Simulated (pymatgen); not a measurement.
# LiAuF₆: X-ray and neutron lines compared

LiAuF₆ (space group R3̄, No. 148), with a = 4.938 Å and c = 13.559 Å (computed by DFT). Both patterns were computed from this one structure by kinematic theory, for Cu Kα radiation (1.5418 Å) and neutrons of 1.909 Å (nuclear scattering alone). The axis Q = 4π sin θ/λ doesn’t depend on the wavelength, so lines of the same planes stand at the same place.

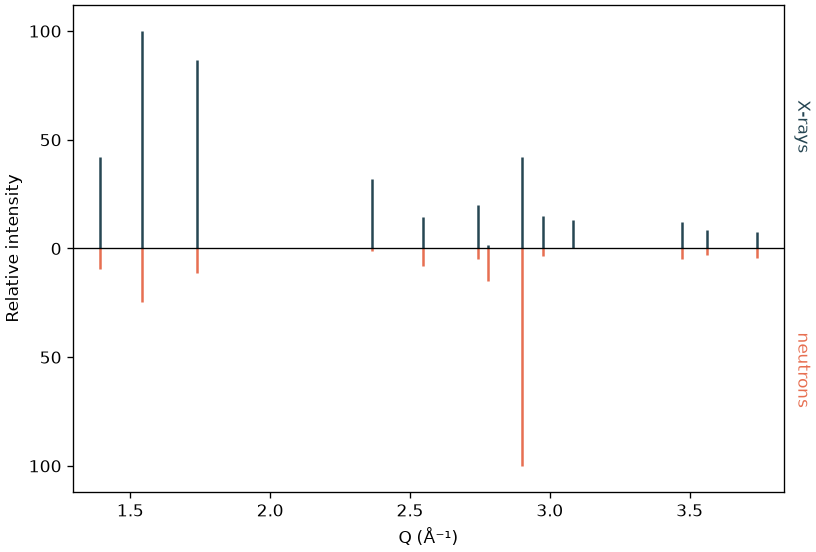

In the range that both cover, (101) (d = 4.078 Å) is the strongest line with X-rays and (113) (d = 2.167 Å) with neutrons. (113) goes from 42 % with X-rays to 100 % with neutrons. (012) goes from 87 % with X-rays to 11 % with neutrons. X-rays scatter from electrons, so Au with 79 of them outweighs Li with 3, and the atoms' scattering falls off towards high Q. Neutrons scatter from nuclei, without such a fall-off, and with scattering lengths that have nothing to do with the number of electrons: 7.6 fm for Au, 5.7 fm for F and −1.9 fm for Li. The negative sign of Li means a phase opposite to that of the other nuclei. The X-ray pattern was computed with B factors of 1.0 to 1.8 Å², the neutron pattern with B factors of 0.9 to 2.4 Å². Both patterns are scaled to their strongest line in the range shown; lines under about 1 % are missing. The run says nothing on whether this crystal structure is the stable one.

Wall times of the underlying runs (pymatgen, LiAuF6), all on 1 thread of Arm Neoverse V1, shared host:

| run | wall time |
| --- | --- |
| X-ray powder pattern | 1.5 s |
| neutron powder pattern | 1.5 s |
